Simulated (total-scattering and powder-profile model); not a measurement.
# MgCl₂: the same powder, randomly packed and textured

MgCl₂ in the orthorhombic space group Pmma, a = 6.321 Å, b = 3.669 Å and c = 6.510 Å (computed by DFT). The lines were simulated for Cu Kα₁ and Kα₂ radiation, once for crystallites that point in all directions alike and once for a sample with a preferred orientation. Lines that stand closer than their width are drawn as one, and each pattern is scaled to its own strongest.

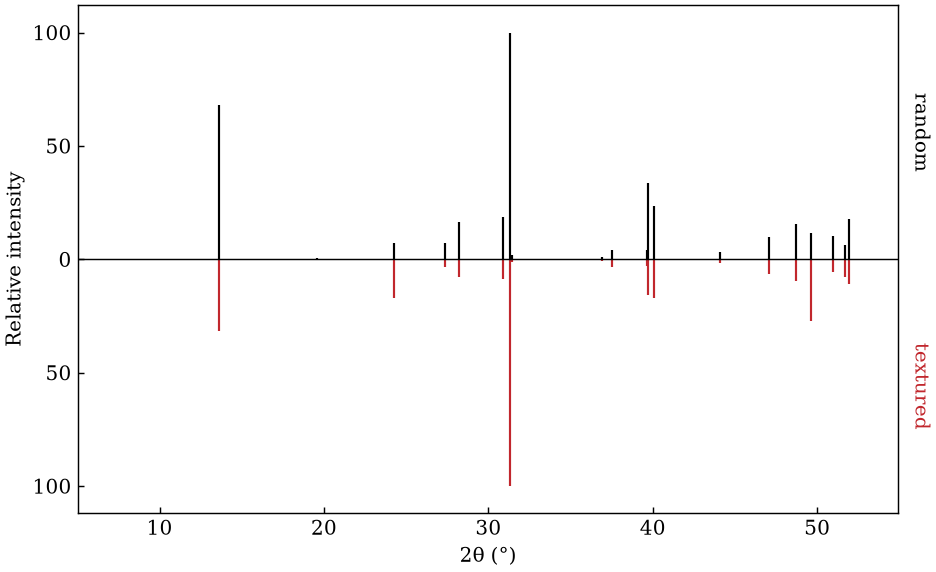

(001) at 13.6° changes most, from 68 % to 32 % of the strongest peak. The texture follows the March–Dollase function with parameter 0.7, under 1: crystallites lie mostly with (010) planes parallel to the sample's surface, as plates do, and reflections of planes near to them gain. All lines stay in place. Only the intensities mislead, for instance when they are used to find atomic positions or phase fractions. MgCl₂ normally takes another structure (R3̄m).
